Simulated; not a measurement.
**HfS2: single-point calculation**

HfS2 (3 atoms in the cell), computed with DFT, PBE, dispersion d3bj, plane waves, PAW, no spin polarisation.

The structure derives from a Materials Project entry.

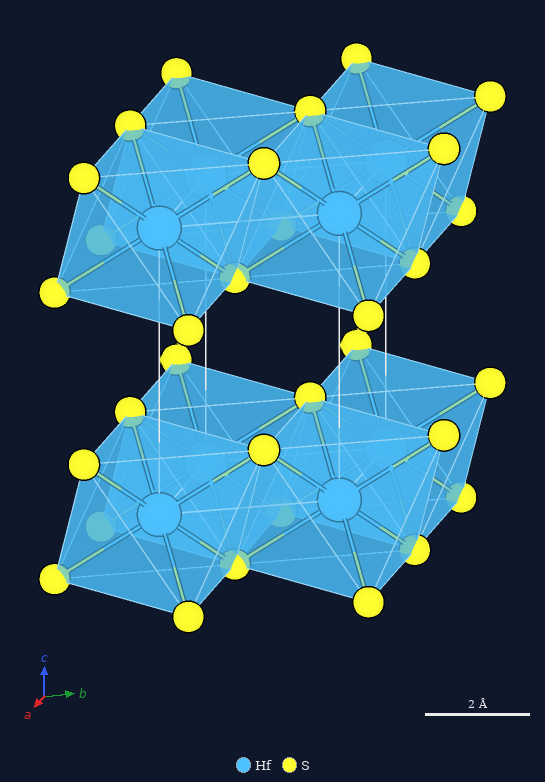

**Figure 1.** The input geometry (polyhedral view of the cell of the calculation, seen at an oblique angle; polyhedra are completed across the faces of the cell).

## Input
```yaml
crystal:
  lattice:
    - [3.6058628374, 0.0, 0.0]
    - [-1.8029314187, 3.1227688198, 0.0]
    - [0.0, 0.0, 5.7703877713]
  atoms:
    - { symbol: Hf, position: [0.0, 0.0, 0.0] }
    - { symbol: S, position: [0.6666666667, 0.3333333333, 0.7476059872] }
    - { symbol: S, position: [0.3333333333, 0.6666666667, 0.2523940128] }
basis:
  ecutwfc: 420
  precision: f64
kpoints:
  mp_grid: { grid: [12, 12, 6] }
hamiltonian:
  xc: pbe
  dispersion: d3bj
scf:
  occupations: { method: tetrahedron_uncorrected }
  eigensolver: { kind: davidson }
output:
  forces: true
  eigenvalues: true
  stress: true
```

Machine: 2 threads of Arm Neoverse V1, 24 GiB of memory available, shared host.

Launch command:
```bash
dft run input.yaml --threads 2 --pin off --max-ram 5120MiB --backend cpu --events-out ev --progress --plain --runs-dir out
```

## Output
```
Engine: dft, aarch64-unknown-linux-gnu
Pseudopotentials: kind: paw
Pseudopotential: Hf, paw, valence charge 26, recommended cutoff 420 eV (normal), Hf.paw
Pseudopotential: S, paw, valence charge 6, recommended cutoff 420 eV (normal), S.paw
Functional definition: PBE
  parameter kappa = 0.804
  parameter beta = 0.06672455060314922
  exchange = pbe_x(kappa = kappa, mu = beta*pi^2/3)
  correlation = pbe_c(beta = beta)
davidson cushion auto → on  (no smearing: the cushion is to keep the highest requested band from converging to the state above it; pin scf.eigensolver.cushion to override)
Crystal: 3 atoms, lattice volume = 64.976 Å³
Basis set: ecut = 420 eV, 1243 PW (Γ), exchange–correlation on 50×50×80 points (8 copies of the dense FFT grid, shifted against one another)
Bands: 23, of which v1, the nominal top of the filled ones, is band 19 counted from 1 (18 counted from 0)
Symmetry: 12 space group operations
Space group: P-3m1 (ITA 164), of the structure as read, at distance tolerance 4.0e-5 Å
k-points: 100 of 864
Non-local potential: Hf, projectors of the file, l = 0: 3, l = 1: 2, l = 2: 2, l = 3: 3
Non-local potential: S, projectors of the file, l = 0: 2, l = 1: 2, l = 2: 2
PAW form: soft (Blöchl's): semilocal exchange-correlation on the pseudo side does not see the compensation charge
PAW one-centre angular grid: Hf, 590 points (default); XC on 64 Gauss nodes
PAW one-centre angular grid: S, 110 points (default); XC on 64 Gauss nodes
Initial density: superposition of atomic densities (neutral atoms: chi_scale 0, normalization atom), corrected by the library's trained network
Initial wavefunctions: pseudopotential atomic-orbital guess
Functional: x = pbe(κ = 0.804, μ = 0.2195149727645171), c = pbe(β = 0.06672455060314922)
SCF iter   1: F=—  HF=-17531.163260 eV  |F-HF|=—  |Δ(HF+E_count)|=         —  Δρ=1.43e-3  dr2=6.09e-4  ethr=1.77e-3  ⟨swp⟩=6.3  Hψ=9733  notcnv=0
preconditioner: auto → Resta (q_TF=auto, 2.495 Å⁻¹)  ε∞=5.6  [insulator: Δε(μ)=0.854 eV  Ē_g=11.756 eV  n_scr=22 (ndim 8)  ℏωp=25.2 eV  f_vac=0.046  ε∞_Penn≈5.6]
SCF iter   2: F=—  HF=-17531.163875 eV  |F-HF|=—  |Δ(HF+E_count)|=   6.15e-4  Δρ=8.21e-4  dr2=2.02e-4  ethr=1.60e-6  ⟨swp⟩=6.2  Hψ=9908  notcnv=0  defer=65
SCF iter   3: F=—  HF=-17531.164210 eV  |F-HF|=—  |Δ(HF+E_count)|=   3.34e-4  Δρ=2.41e-4  dr2=3.72e-5  ethr=5.32e-7  ⟨swp⟩=3.4  Hψ=7233  notcnv=0  defer=10
SCF iter   4: F=—  HF=-17531.164277 eV  |F-HF|=—  |Δ(HF+E_count)|=   6.77e-5  Δρ=8.56e-5  dr2=8.64e-6  ethr=9.79e-8  ⟨swp⟩=4.1  Hψ=7647  notcnv=0  defer=1
SCF iter   5: F=—  HF=-17531.164281 eV  |F-HF|=—  |Δ(HF+E_count)|=   3.81e-6  Δρ=3.85e-5  dr2=1.26e-6  ethr=2.27e-8  ⟨swp⟩=3.0  Hψ=5969  notcnv=0
SCF iter   6: F=—  HF=-17531.164283 eV  |F-HF|=—  |Δ(HF+E_count)|=   2.26e-6  Δρ=1.06e-5  dr2=1.35e-7  ethr=3.32e-9  ⟨swp⟩=3.3  Hψ=6178  notcnv=0  defer=4
SCF iter   7: F=-17531.164284 eV  HF=-17531.164284 eV  |F-HF|=1.37e-8  |Δ(HF+E_count)|=   2.36e-7  Δρ=5.76e-6  dr2=2.95e-8  ethr=3.56e-10  ⟨swp⟩=3.7  Hψ=6422  notcnv=0  defer=5
SCF 1 converged in 7 iterations: F = -17531.164284 eV  dr2 = 2.95e-8
  Residual-converged pass: ⟨swp⟩=3.0  Hψ=6203  notcnv=0  max |occ|·‖R‖ = 6.7e-6 eV (tolerance 6.7e-6 eV)  dr2=3.04e-8  dr2_onsite=6.75e-9  max |Δocc| = 0.0e0
  greatest PAW one-centre occupation: 0.999 electrons in one spin orbital (limit 2), on the Hf atom at site 0 (counted from 0), in its partial waves of l = 0
```

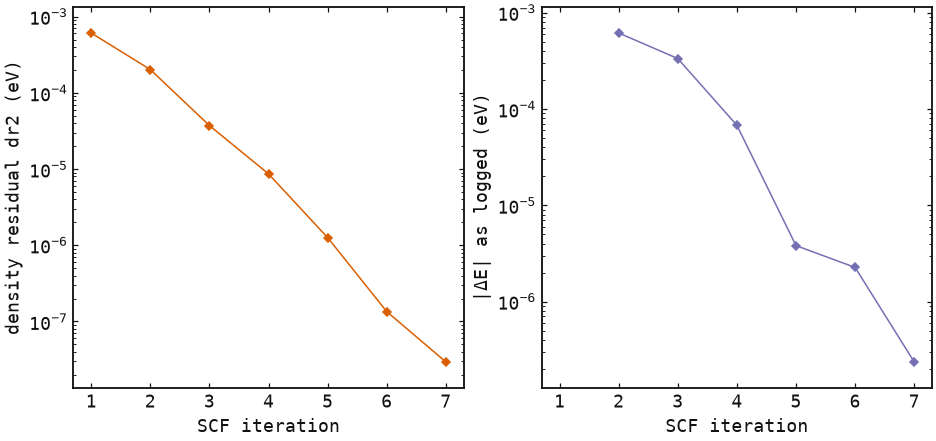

**Figure 2.** Convergence of the self-consistent field: density residual dr2 and size of the energy change against the SCF iteration. The residual falls at every step.

```
SCF converged after 7 iterations
Free energy (F): -17531.164284 eV
Harris-Foulkes:  -17531.164284 eV  (|F-HF|=1.37e-8)
Internal energy: -17531.164284 eV  (E = F + TS)
E sigma→0 (E₀):  -17531.164284 eV
Fermi energy:    9.656024 eV
--- Per-component energies (eV) ---
  E_band       = -190.700740
  E_kinetic    = 635.142589
  E_local      = -8015.996845  (includes V_loc(G=0)·N_el)
  E_nonlocal   = -1186.762835
  E_hartree    = 3701.610268
  E_xc         = -494.421265
  E_vxc        = -441.239136  (∫ρ·V_xc dr)
  E_paw        = -8127.525095  (= ΣΔE_a)
  E_vpaw       = 1414.933327  (= ΣTr[D̂ρ^β])
  E_aug_tail   = 0.000002  (compensation charges beyond the density's cutoff)
  E_ewald      = -4042.188962
  E_disp       = -1.022141  (pairwise vdW)
  E_smearing   = -0.000000  (= −TS)
  E_closure    = -0.000000  (closes the sum)
  Σ components = -17531.164284   (vs F -17531.164284, Δ=0.00e0)
--- Forces (eV/Å), atoms counted from 1 ---
  atom   1  Hf     0.00000000    -0.00000000     0.00000000
  atom   2  S     -0.00000000    -0.00000000    -0.00066377
  atom   3  S     -0.00000000     0.00000000     0.00066377
  max |Σ_I F_I| component: 1.85e-17 eV/Å
--- Stress (GPa, compression-positive) ---
       -0.012305       0.000000       0.000000
        0.000000      -0.012305      -0.000000
        0.000000      -0.000000      -0.015727
  P = ⅓ Tr σ = -0.0134 GPa (-0.134 kbar)
--- Band table (eV; the first three rows and the last of 100) ---
  k-point 0: bands = ["-52.4567", "-21.1482", "-21.0330", "-21.0330", "-3.6914", "-2.5879", "-2.4143", "-2.3953", "-2.3953", "-2.3854", "-2.3854", "-2.3745", "-1.6892", "4.5812", "6.7517", "6.7517", "9.4814", "9.4814", "9.6560", "11.5102", "11.5102", "12.0624", "14.8176"]
  k-point 1: bands = ["-52.4567", "-21.1482", "-21.0330", "-21.0330", "-3.6309", "-2.6062", "-2.4144", "-2.3953", "-2.3953", "-2.3854", "-2.3854", "-2.3745", "-1.7858", "4.8240", "6.7650", "6.7650", "9.1526", "9.4357", "9.4357", "11.4962", "11.4962", "12.2008", "14.9427"]
  k-point 2: bands = ["-52.4567", "-21.1484", "-21.0330", "-21.0330", "-3.4815", "-2.6698", "-2.4144", "-2.3953", "-2.3953", "-2.3854", "-2.3854", "-2.3745", "-1.9743", "5.4371", "6.7926", "6.7926", "8.1744", "9.3463", "9.3463", "11.4680", "11.4680", "12.3349", "15.2131"]
  k-point 99: bands = ["-52.4486", "-21.1770", "-21.1770", "-21.1016", "-2.5088", "-2.5088", "-2.4021", "-2.4015", "-2.3936", "-2.3936", "-2.3787", "-1.9191", "-1.9191", "5.7197", "5.7197", "5.8087", "7.1916", "7.6947", "7.6947", "12.3651", "12.8106", "12.8106", "15.8852"]
```

## Key numbers

| quantity | value |
| --- | --- |
| outcome | converged |
| space group (tolerance 0.01 Å) | P-3m1 (164) |
| electrons treated | 38 |
| free energy | −17531.1643 eV |
| Fermi energy | 9.656 eV |
| gap on the k-point mesh | 0.85 eV |
| pressure | −0.01 GPa |
| largest force (length of the vector) | 0.001 eV/Å |
| wall time | 5 s (CPU time 9.8 s) |
| peak memory | 0.39 GiB |

## Notes

Settings chosen away from the usual ones: scf.eigensolver.kind set to davidson; basis.precision set to f64; scf.occupations.width removed; scf.occupations.method set to tetrahedron_uncorrected (from gaussian). Spin–orbit coupling is left out, which matters for Hf.
